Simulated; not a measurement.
**The substitutional impurity Y_Ca in CaO (Fm-3m) at charge −1**

How does the lattice of CaO (Fm-3m) respond to Y_Ca at charge −1, and which states lie at the filling edge? The model is a cell of 54 host atoms with 1 Ca taken out and 1 Y put in.

Method: plane-wave PAW DFT, r2SCAN; relaxation and single points of a defect supercell at fixed charge in a uniform background.

## Step 1: Set-up

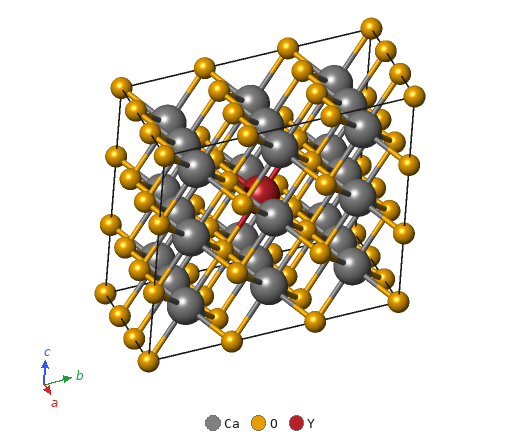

The starting structure, seen slightly off an axis (calcium grey, oxygen orange, yttrium red). Bonds to atoms that aren't drawn are left out. Some periodic images of atoms are drawn too.

The cell holds 54 atoms: 26 Ca, 27 O and 1 Y. Its edges and angles: a = 10.173 Å, b = 10.173 Å, c = 10.173 Å, α = 60.0°, β = 60.0°, γ = 60.0°. It derives from CaO (space group Fm-3m). Nearest the centre at fractional (0.667, 0.667, 0.333): Y51 at 0.00 Å, O28 at 2.40 Å, O44 at 2.40 Å, O32 at 2.40 Å, O34 at 2.40 Å, O46 at 2.40 Å, O50 at 2.40 Å, Ca21 at 3.39 Å. The cell carries charge −1.

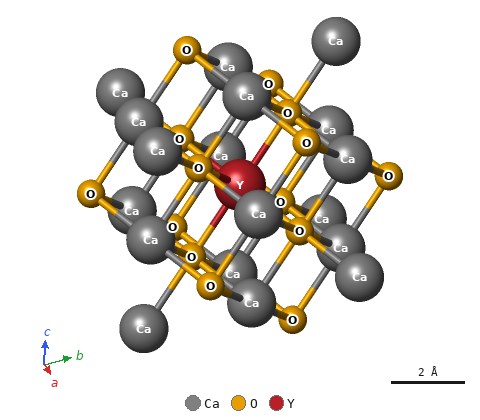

The atoms within 5 Å of the centre.

Structure file:

```xyz
54
Lattice="0.0000 7.1931 7.1931 7.1931 0.0000 7.1931 7.1931 7.1931 0.0000" Properties=species:S:1:pos:R:3 pbc="T T T"
Ca    0.0000    0.0000    0.0000
O     2.3977    2.3977    2.3977
Ca    2.3977    2.3977    0.0000
O     4.7954    4.7954    2.3977
Ca    4.7954    4.7954    0.0000
O     7.1931    7.1931    2.3977
Ca    2.3977    0.0000    2.3977
O     4.7954    2.3977    4.7954
Ca    4.7954    2.3977    2.3977
O     7.1931    4.7954    4.7954
Ca    7.1931    4.7954    2.3977
O     9.5908    7.1931    4.7954
Ca    4.7954    0.0000    4.7954
O     7.1931    2.3977    7.1931
Ca    7.1931    2.3977    4.7954
O     9.5908    4.7954    7.1931
Ca    9.5908    4.7954    4.7954
O    11.9885    7.1931    7.1931
Ca    0.0000    2.3977    2.3977
O     2.3977    4.7954    4.7954
Ca    2.3977    4.7954    2.3977
O     4.7954    7.1931    4.7954
Ca    4.7954    7.1931    2.3977
O     7.1931    9.5908    4.7954
Ca    2.3977    2.3977    4.7954
O     4.7954    4.7954    7.1931
Ca    4.7954    4.7954    4.7954
O     7.1931    7.1931    7.1931
Ca    7.1931    7.1931    4.7954
O     9.5908    9.5908    7.1931
Ca    4.7954    2.3977    7.1931
O     7.1931    4.7954    9.5908
Ca    7.1931    4.7954    7.1931
O     9.5908    7.1931    9.5908
Ca    9.5908    7.1931    7.1931
O    11.9885    9.5908    9.5908
Ca    0.0000    4.7954    4.7954
O     2.3977    7.1931    7.1931
Ca    2.3977    7.1931    4.7954
O     4.7954    9.5908    7.1931
Ca    4.7954    9.5908    4.7954
O     7.1931   11.9885    7.1931
Ca    2.3977    4.7954    7.1931
O     4.7954    7.1931    9.5908
Ca    4.7954    7.1931    7.1931
O     7.1931    9.5908    9.5908
Ca    7.1931    9.5908    7.1931
O     9.5908   11.9885    9.5908
Ca    4.7954    4.7954    9.5908
O     7.1931    7.1931   11.9885
Y     7.1931    7.1931    9.5908
O     9.5908    9.5908   11.9885
Ca    9.5908    9.5908    9.5908
O    11.9885   11.9885   11.9885
```

Screening for the image-charge correction: ε∞ = 3.85, ε0 = 16.67, computed on the host (DFPT, PBEsol, on the r2SCAN cell), and a cell off the functional's own equilibrium shifts the ionic part.

The cell's shortest repeat is 10.2 Å.

## Step 2: Geometry, r2SCAN

Each atom starts 0.05 Å or so off its site in a random direction: a symmetric start keeps its symmetry, and would miss off-centre moves and Jahn–Teller distortions. Forces are taken at one point at (¼, ¼, ¼). The cell holds 1 electron more than the neutral one, with a uniform background that keeps it neutral on the whole.

qm1.relax/input.yaml reads:

```yaml
crystal:
  lattice:
    - [0.0, 2.39769239, 2.39769239]
    - [2.39769239, 0.0, 2.39769239]
    - [2.39769239, 2.39769239, 0.0]
  atoms:
    - { symbol: Ca, position: [0.0, 0.0, 0.0] }
    - { symbol: O, position: [0.5, 0.5, 0.5] }
  supercell: [3, 3, 3]
  defects: [{ substitution: { at: 50, symbol: "Y" } }]
total_charge: -1
basis:
  ecutwfc: 500
  xc_grid: 2
hamiltonian:
  xc: r2scan
  pseudopotentials: { kind: paw, paw: { folder: soft_1 } }
kpoints:
  mp_grid: { grid: [1, 1, 1], shift: [0.25, 0.25, 0.25] }
scf:
  occupations: { method: fixed }
  max_iter: 100
output:
  forces: true
  charged_corrections: { epsilon: 3.85, static_epsilon: 16.67 }
relax:
  f_tol: 0.02
  max_steps: 80
  random_displacement: { amplitude: 0.05, seed: 7268 }
checkpoint:
  write: "../qm1.relax.run"
  compress: false
  write_wavefunctions: true
  write_every: 100000
```

Run with:

```bash
$ dft run input.yaml --threads 4 --pin off --max-ram 7536MiB --backend cpu --events-out ev --progress --plain --runs-dir out
```

Numbers of over 12 decimals in the logs are rounded to 6 here.

The program printed:

```text
[... repeated set-up lines and file paths are left out, and long positions are rounded to six places ...]
Engine: dft, aarch64-unknown-linux-gnu
Pseudopotentials: kind: paw
Pseudopotential: Ca, paw, valence charge 10, recommended cutoff 500 eV (meta_gga), soft_1/Ca.paw
Pseudopotential: O, paw, valence charge 6, recommended cutoff 500 eV (meta_gga), soft_1/O.paw
Pseudopotential: Y, paw, valence charge 11, recommended cutoff 500 eV (meta_gga), soft_1/Y.paw
Functional definition: r2SCAN
  parameter k0 = 0.174
  parameter k1 = 0.065
  parameter a1 = 4.9479
  exchange = r2scan_x(k0 = k0, k1 = k1, a1 = a1)
  correlation = r2scan_c
Crystal: 54 atoms, lattice volume = 744.345 Å³
Basis set: ecut = 500 eV, 18883 PW (Γ), exchange–correlation on 150×150×150 points (8 copies of the dense FFT grid, shifted against one another)
Bands: 271, of which v1, the nominal top of the filled ones, is band 217 counted from 1 (216 counted from 0)
Symmetry: 1 space group operations
k-points: 1
Non-local potential: Ca, projectors of the file, l = 0: 3, l = 1: 2, l = 2: 2
Non-local potential: O, projectors of the file, l = 0: 2, l = 1: 2, l = 2: 1
Non-local potential: Y, projectors of the file, l = 0: 3, l = 1: 2, l = 2: 2, l = 3: 1
PAW form: soft (Blöchl's): semilocal exchange-correlation on the pseudo side does not see the compensation charge
PAW frozen core: Ca, regenerated for the run's functional (the file was generated under x = pbe(κ = 0.804, μ = 0.219515), c = pbe(β = 0.066725))
PAW frozen core: O, regenerated for the run's functional (the file was generated under x = pbe(κ = 0.804, μ = 0.219515), c = pbe(β = 0.066725))
PAW frozen core: Y, regenerated for the run's functional (the file was generated under x = pbe(κ = 0.804, μ = 0.219515), c = pbe(β = 0.066725))
PAW one-centre angular grid: Ca, 302 points (default); XC on 160 Gauss nodes
PAW one-centre angular grid: O, 302 points (default); XC on 160 Gauss nodes
PAW one-centre angular grid: Y, 590 points (default); XC on 160 Gauss nodes
Initial density: superposition of atomic densities (chi_scale 0.1, normalization cell, long waves kept (reshape's long-wave potential 0.05 eV rms))
Initial wavefunctions: pseudopotential atomic-orbital guess
Functional: x = r2scan, c = r2scan; τ floored in thin density (d = 2e-4 eV/Å³)
SCF iter   1: F=—  HF=-66668.995737 eV  |F-HF|=—  |Δ(HF+E_count)|=         —  Δρ=8.97e-2  dr2=5.17e1  dr2_τ=1.23e0  ethr=3.10e-3  ⟨swp⟩=6.0  Hψ=846  notcnv=0  defer=54
preconditioner: auto → Resta (q_TF=auto, 2.494 Å⁻¹)  ε∞=3.1  [insulator: Δε(μ)=0.004 eV  Ē_g=18.158 eV  n_scr=180 (ndim 8)  ℏωp=26.5 eV  f_vac=0.000  ε∞_Penn≈3.1]
SCF iter   2: F=—  HF=-66663.988873 eV  |F-HF|=—  |Δ(HF+E_count)|=    5.01e0  Δρ=3.54e-2  dr2=1.02e1  dr2_τ=1.71e0  ethr=3.10e-3  ⟨swp⟩=4.0  Hψ=531  notcnv=0  defer=49
SCF iter   3: F=—  HF=-66663.761865 eV  |F-HF|=—  |Δ(HF+E_count)|=   2.27e-1  Δρ=1.76e-2  dr2=2.34e0  dr2_τ=1.51e-1  ethr=2.36e-3  ⟨swp⟩=3.0  Hψ=405  notcnv=0  defer=52
SCF iter   4: F=—  HF=-66664.740944 eV  |F-HF|=—  |Δ(HF+E_count)|=   9.79e-1  Δρ=3.81e-3  dr2=1.06e-1  dr2_τ=1.23e-2  ethr=5.38e-4  ⟨swp⟩=2.0  Hψ=432  notcnv=0  defer=52
SCF iter   5: F=—  HF=-66664.776517 eV  |F-HF|=—  |Δ(HF+E_count)|=   3.56e-2  Δρ=1.58e-3  dr2=2.85e-2  dr2_τ=2.39e-3  ethr=2.45e-5  ⟨swp⟩=6.0  Hψ=535  notcnv=0  defer=52
SCF iter   6: F=—  HF=-66664.775307 eV  |F-HF|=—  |Δ(HF+E_count)|=   1.21e-3  Δρ=5.08e-4  dr2=1.62e-3  dr2_τ=1.87e-4  ethr=6.57e-6  ⟨swp⟩=4.0  Hψ=315  notcnv=0  defer=52
SCF iter   7: F=—  HF=-66664.777731 eV  |F-HF|=—  |Δ(HF+E_count)|=   2.42e-3  Δρ=2.48e-4  dr2=5.53e-4  dr2_τ=4.47e-5  ethr=3.72e-7  ⟨swp⟩=3.0  Hψ=400  notcnv=0  defer=52
SCF iter   8: F=—  HF=-66664.777787 eV  |F-HF|=—  |Δ(HF+E_count)|=   5.54e-5  Δρ=6.39e-5  dr2=1.92e-5  dr2_τ=3.42e-6  ethr=1.28e-7  ⟨swp⟩=3.0  Hψ=334  notcnv=0  defer=52
SCF iter   9: F=-66664.777794 eV  HF=-66664.777795 eV  |F-HF|=8.46e-7  |Δ(HF+E_count)|=   8.12e-6  Δρ=2.43e-5  dr2=3.50e-6  dr2_τ=5.50e-7  ethr=2.30e-9  ⟨swp⟩=6.0  Hψ=793  notcnv=0
SCF 1 converged in 9 iterations: F = -66664.777794 eV  dr2 = 3.50e-6
  greatest PAW one-centre occupation: 0.996 electrons in one spin orbital (limit 2), on the Y atom at site 50 (counted from 0), in its partial waves of l = 0
relax step   1: F+E_penalty+E_count = -66664.77779378 eV  Δ(F+E_penalty+E_count) = +0.000e0 eV  max|allowed force component| = 7.377e-1 eV/Å  Δτ_max = 0.0000 Å  (9 SCF iters, dr2 threshold 1.00e-5 eV, accepted)
[... the SCF cycles and remarks between the steps are left out from here to the last step ...]
relax step   2: F+E_penalty+E_count = -66664.71506782 eV  Δ(F+E_penalty+E_count) = +6.273e-2 eV  max|allowed force component| = 9.472e-1 eV/Å  Δτ_max = 0.1440 Å  (6 SCF iters, dr2 threshold 3.40e-5 eV, rejected (line search))
relax step   3: F+E_penalty+E_count = -66665.40069853 eV  Δ(F+E_penalty+E_count) = -6.229e-1 eV  max|allowed force component| = 1.701e-1 eV/Å  Δτ_max = 0.0720 Å  (9 SCF iters, accepted)
relax step   4: F+E_penalty+E_count = -66665.43374214 eV  Δ(F+E_penalty+E_count) = -3.304e-2 eV  max|allowed force component| = 4.599e-2 eV/Å  Δτ_max = 0.0205 Å  (6 SCF iters, dr2 threshold 1.81e-6 eV, accepted)
relax step   5: F+E_penalty+E_count = -66665.43249586 eV  Δ(F+E_penalty+E_count) = +1.246e-3 eV  max|allowed force component| = 6.509e-2 eV/Å  Δτ_max = 0.0235 Å  (8 SCF iters, rejected (line search))
relax step   6: F+E_penalty+E_count = -66665.43649073 eV  Δ(F+E_penalty+E_count) = -2.749e-3 eV  max|allowed force component| = 1.717e-2 eV/Å  Δτ_max = 0.0115 Å  (7 SCF iters, accepted)
relax step   7: F+E_penalty+E_count = -66665.43683618 eV  Δ(F+E_penalty+E_count) = -3.454e-4 eV  max|allowed force component| = 1.834e-2 eV/Å  Δτ_max = 0.0026 Å  (6 SCF iters, accepted)
relax step   8: F+E_penalty+E_count = -66665.43729285 eV  Δ(F+E_penalty+E_count) = -4.567e-4 eV  max|allowed force component| = 2.213e-2 eV/Å  Δτ_max = 0.0025 Å  (6 SCF iters, accepted)
relax step   9: F+E_penalty+E_count = -66665.43808895 eV  Δ(F+E_penalty+E_count) = -7.961e-4 eV  max|allowed force component| = 3.054e-2 eV/Å  Δτ_max = 0.0029 Å  (5 SCF iters, dr2 threshold 4.90e-7 eV, accepted)
relax step  10: F+E_penalty+E_count = -66665.44341371 eV  Δ(F+E_penalty+E_count) = -5.325e-3 eV  max|allowed force component| = 7.122e-2 eV/Å  Δτ_max = 0.0111 Å  (6 SCF iters, dr2 threshold 9.33e-7 eV, accepted)
relax step  11: F+E_penalty+E_count = -66665.44889447 eV  Δ(F+E_penalty+E_count) = -5.481e-3 eV  max|allowed force component| = 6.642e-2 eV/Å  Δτ_max = 0.0077 Å  (5 SCF iters, dr2 threshold 5.07e-6 eV, accepted)
relax step  12: F+E_penalty+E_count = -66663.65333976 eV  Δ(F+E_penalty+E_count) = +1.796e0 eV  max|allowed force component| = 2.103e0 eV/Å  Δτ_max = 0.1953 Å  (8 SCF iters, dr2 threshold 3.84e-6 eV, rejected (line search))
relax step  13: F+E_penalty+E_count = -66665.45376410 eV  Δ(F+E_penalty+E_count) = -4.870e-3 eV  max|allowed force component| = 4.742e-2 eV/Å  Δτ_max = 0.0079 Å  (9 SCF iters, accepted)
relax step  14: F+E_penalty+E_count = -66665.44262029 eV  Δ(F+E_penalty+E_count) = +1.114e-2 eV  max|allowed force component| = 1.888e-1 eV/Å  Δτ_max = 0.0323 Å  (7 SCF iters, dr2 threshold 1.15e-6 eV, rejected (line search))
relax step  15: F+E_penalty+E_count = -66665.45747990 eV  Δ(F+E_penalty+E_count) = -3.716e-3 eV  max|allowed force component| = 2.341e-2 eV/Å  Δτ_max = 0.0097 Å  (8 SCF iters, accepted)
relax step  16: F+E_penalty+E_count = -66665.45801025 eV  Δ(F+E_penalty+E_count) = -5.303e-4 eV  max|allowed force component| = 2.923e-2 eV/Å  Δτ_max = 0.0074 Å  (6 SCF iters, accepted)
SCF iter   1: F=—  HF=-66665.456343 eV  |F-HF|=—  |Δ(HF+E_count)|=         —  Δρ=2.45e-4  dr2=5.48e-4  dr2_τ=2.80e-3  ethr=1.66e-6  ⟨swp⟩=5.0  Hψ=485  notcnv=0  defer=52
SCF iter   2: F=—  HF=-66665.456814 eV  |F-HF|=—  |Δ(HF+E_count)|=   4.71e-4  Δρ=1.05e-4  dr2=8.19e-5  dr2_τ=9.67e-6  ethr=1.26e-7  ⟨swp⟩=2.0  Hψ=504  notcnv=0  defer=52
SCF iter   3: F=—  HF=-66665.458299 eV  |F-HF|=—  |Δ(HF+E_count)|=   1.48e-3  Δρ=4.72e-5  dr2=1.68e-5  dr2_τ=2.39e-6  ethr=1.89e-8  ⟨swp⟩=2.0  Hψ=402  notcnv=0  defer=45
SCF iter   4: F=—  HF=-66665.458299 eV  |F-HF|=—  |Δ(HF+E_count)|=   5.82e-7  Δρ=1.38e-5  dr2=1.31e-6  dr2_τ=1.43e-7  ethr=3.88e-9  ⟨swp⟩=2.0  Hψ=332  notcnv=0  defer=45
SCF iter   5: F=-66665.458299 eV  HF=-66665.458299 eV  |F-HF|=3.90e-9  |Δ(HF+E_count)|=   3.36e-7  Δρ=2.94e-6  dr2=5.93e-8  dr2_τ=9.83e-9  ethr=2.30e-11  ⟨swp⟩=3.0  Hψ=909  notcnv=0
SCF 17 converged in 5 iterations: F = -66665.458299 eV  dr2 = 5.93e-8
relax step  17: F+E_penalty+E_count = -66665.45829902 eV  Δ(F+E_penalty+E_count) = -2.888e-4 eV  max|allowed force component| = 6.708e-3 eV/Å  Δτ_max = 0.0030 Å  (5 SCF iters, accepted)
NSCF: frozen V_eff on 1 k-points
the band table was solved once a step of the walk had ended and its energy, with any forces and stress, was formed, with the checks that follow a solve (1216 applications of the Hamiltonian). They found nothing against the state; [...]
iter 1 solved again at ethr=1.37e-11 eV; its pass at ethr=3.10e-3 eV (dr2=5.95e-8 eV) is discarded
SCF iter   1: F=—  HF=-66665.458299 eV  |F-HF|=—  |Δ(HF+E_count)|=         —  Δρ=2.94e-6  dr2=5.93e-8  dr2_τ=9.84e-9  ethr=1.37e-11  ⟨swp⟩=1.0  Hψ=753  notcnv=0
SCF iter   2: F=-66665.458299 eV  HF=-66665.458299 eV  |F-HF|=5.68e-9  |Δ(HF+E_count)|=   1.09e-8  Δρ=1.75e-6  dr2=2.23e-8  dr2_τ=1.32e-9  ethr=1.37e-11  ⟨swp⟩=3.0  Hψ=574  notcnv=0
SCF 18 converged in 2 iterations: F = -66665.458299 eV  dr2 = 2.23e-8
NSCF: frozen V_eff on 1 k-points
the band table was solved once a step of the walk had ended and its energy, with any forces and stress, was formed, with the checks that follow a solve (876 applications of the Hamiltonian). They found nothing against the state; [...]
SCF converged after 2 iterations
Free energy (F): -66665.458299 eV
Harris-Foulkes:  -66665.458299 eV  (|F-HF|=5.68e-9)
Internal energy: -66665.458299 eV  (E = F + TS)
E sigma→0 (E₀):  -66665.458299 eV
Fermi energy:    12.092882 eV
--- Per-component energies (eV) ---
  E_band       = -2976.920588
  E_kinetic    = 11608.744987
  E_local      = -23803.879961  (includes V_loc(G=0)·N_el)
  E_nonlocal   = 3753.095097
  E_hartree    = 7904.065346
  E_xc         = -5461.866923
  E_vxc        = -7760.746160  (∫ρ·V_xc dr)
  E_paw        = -29928.300382  (= ΣΔE_a)
  E_vpaw       = -3057.038226  (= ΣTr[D̂ρ^β])
  E_aug_tail   = 0.007193  (compensation charges beyond the density's cutoff)
  E_vtau       = 474.765618  (kinetic-family band-sum trace: ∫τ·v_τ [+ j·A + Jᵃ·Aᵃ] dr)
  E_ewald      = -30730.569989
  E_core_change = -6.753667  (= ΣΔE_core)
  E_smearing   = -0.000000  (= −TS)
  E_closure    = -0.000000  (closes the sum)
  E_deformation_potential = -19.450700  (in the stress; not in F)
  Σ components = -66665.458299   (vs F -66665.458299, Δ=0.00e0)
--- Forces (eV/Å), atoms counted from 1 ---
  atom   1  Ca     0.00230071     0.00028843     0.00088718
  atom   2  O      0.00093248     0.00021974     0.00097866
  [... 25 atoms left out ...]
  atom  28  O     -0.00076461    -0.00052332    -0.00270052
  [... 3 atoms left out ...]
  atom  32  O      0.00143068     0.00070090     0.00241550
  atom  33  Ca    -0.00345555    -0.00094315     0.00014373
  atom  34  O     -0.00027776    -0.00164797     0.00228892
  atom  35  Ca     0.00167681     0.00311642    -0.00085615
  [... 8 atoms left out ...]
  atom  44  O     -0.00375957     0.00035762     0.00217890
  atom  45  Ca    -0.00221362    -0.00255512    -0.00082485
  atom  46  O     -0.00013559     0.00226402     0.00097646
  [... 3 atoms left out ...]
  atom  50  O      0.00019827    -0.00306269     0.00402829
  atom  51  Y     -0.00416013    -0.00068371     0.00079180
  [... 3 atoms left out ...]
  max |Σ_I F_I| component: 3.46e-2 eV/Å
--- Charged-cell corrections in eV (Makov–Payne, q = -1.000 e, ε = 16.670) ---
  F (periodic)     = -66665.458299  (uncorrected; the corrections below are reported, never added to it)
  E_corr1          = +0.137647  (monopole, q²α_M/2εL)
  F Makov-Payne    = -66665.320652  (F + E_corr1; no measured alignment; for a localised charge, not one spread in a band: unchecked)
  no potential alignment in this run, which stands beside a crystal: run the host's input off dft write-host-input, and read the two finished runs by dft place-levels (neither reads a slab, a wire or a sheet, whose cell leaves a vacuum)
--- Band table (eV) ---
  k-point 0: bands = ["-33.2100", "-31.4050", "-31.3741", "-31.3614", [... 263 left out ...] "15.9570", "15.9791", "16.0177", "16.0202"]
--- Relaxed structure (17 steps of the walk, 13 accepted, 0 SCFs on fresh bases) ---
  F+E_penalty+E_count = -66665.45829902 eV   max|allowed force component| = 6.708e-3 eV/Å
  atoms:
    - { symbol: Ca, position: [0.001698, -0.000722, -0.000508] }
    - { symbol: O, position: [0.166605, 0.167248, 0.166140] }
    [... 25 atoms left out ...]
    - { symbol: O, position: [0.503006, 0.506038, 0.495459] }
    [... 3 atoms left out ...]
    - { symbol: O, position: [0.505366, 0.826273, 0.171219] }
    - { symbol: Ca, position: [0.331790, 0.666919, 0.332748] }
    - { symbol: O, position: [0.504711, 0.827148, 0.497362] }
    - { symbol: Ca, position: [0.331277, 0.666585, 0.668935] }
    [... 8 atoms left out ...]
    - { symbol: O, position: [0.829601, 0.506020, 0.168860] }
    - { symbol: Ca, position: [0.668377, 0.330672, 0.334172] }
    - { symbol: O, position: [0.828952, 0.506932, 0.494770] }
    [... 3 atoms left out ...]
    - { symbol: O, position: [0.831470, 0.827075, 0.170655] }
    - { symbol: Y, position: [0.667138, 0.666672, 0.333027] }
    [... 3 atoms left out ...]
```

Wall time 4.2 min (4 threads of Arm Neoverse V1, shared host); peak memory 1.9 GiB.

Relaxation path:

| step | energy less that of the first step (eV) | largest force component (eV/Å) |
| --- | --- | --- |
| 1 | 0.0000 | 0.7377 |
| 2 | 0.0627 | 0.9472 |
| 3 | -0.6229 | 0.1701 |
| 4 | -0.6559 | 0.0460 |
| 5 | -0.6547 | 0.0651 |
| 6 | -0.6587 | 0.0172 |
| 7 | -0.6590 | 0.0183 |
| 8 | -0.6595 | 0.0221 |
| 9 | -0.6603 | 0.0305 |
| 10 | -0.6656 | 0.0712 |
| 11 | -0.6711 | 0.0664 |
| 12 | 1.1245 | 2.1031 |
| 13 | -0.6760 | 0.0474 |
| 14 | -0.6648 | 0.1888 |
| 15 | -0.6797 | 0.0234 |
| 16 | -0.6802 | 0.0292 |
| 17 | -0.6805 | 0.0067 |

Relaxation steps 2, 5, 12, 14 were tried and not accepted.

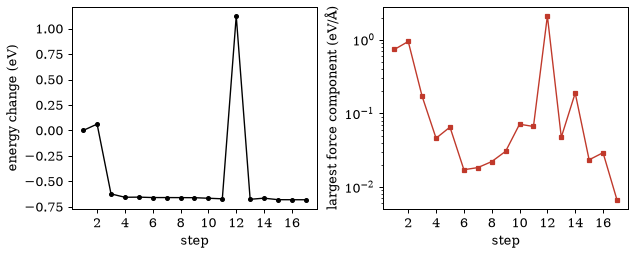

Energy and largest force along the relaxation.

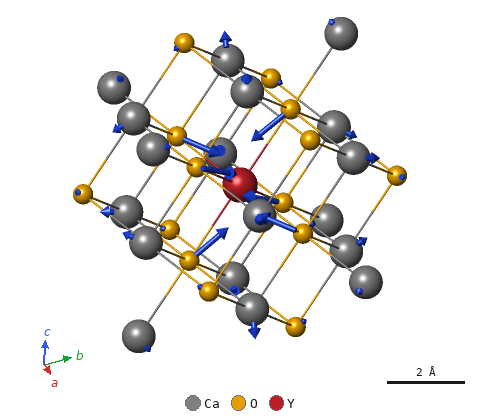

Displacements in the relaxation from the typed sites near the centre, exaggerated, the mean shift taken out; the longest in the cell stands for 0.07 Å.

The atoms that moved most (Å, from the sites as typed, ahead of the random displacement, the mean shift of all atoms taken out):

| atom | dx | dy | dz | length |
| --- | --- | --- | --- | --- |
| O46 | 0.015 | -0.071 | 0.015 | 0.074 |
| O32 | -0.015 | 0.070 | -0.016 | 0.073 |
| O50 | -0.014 | 0.014 | -0.062 | 0.065 |
| O44 | 0.062 | -0.013 | 0.013 | 0.064 |
| O28 | 0.014 | -0.013 | 0.062 | 0.064 |
| O34 | -0.061 | 0.013 | -0.014 | 0.064 |
| Ca35 | 0.018 | 0.000 | -0.019 | 0.026 |
| Ca13 | -0.018 | 0.000 | 0.018 | 0.026 |

The largest force component ends at 0.0067 eV/Å, within the tolerance of 0.02 eV/Å. The energy fell by 0.68 eV, counted from the randomly displaced start.

Neighbours of Y51 at the end:

```
atom  distance (Å)
 O46         2.327
 O32         2.328
 O50         2.336
 O28         2.336
 O34         2.336
 O44         2.337
Ca21         3.398
Ca37         3.399
Ca47         3.399
 Ca9         3.400
Ca39         3.405
Ca45         3.406
Ca53         3.411
Ca33         3.412
Ca49         3.412
Ca15         3.412
```

(Part 1 of 2 ends here.)

[Logs are printed without paths, hosts, clocks, repeated set-up lines and the standing remarks that a program may print on its own settings, such as how far it seeks lower states.]

[Hosts, paths, dates, database ids (printed as entryN), source tags and the programs' standing remarks are cut or masked in the printed files.]

[A defect's name tells the site on which it was built; relaxed atoms can leave that site.]

[For some hosts the program warned that the k-mesh of the response run may be too coarse for force constants and the static dielectric constant; such warnings are not shown here.]
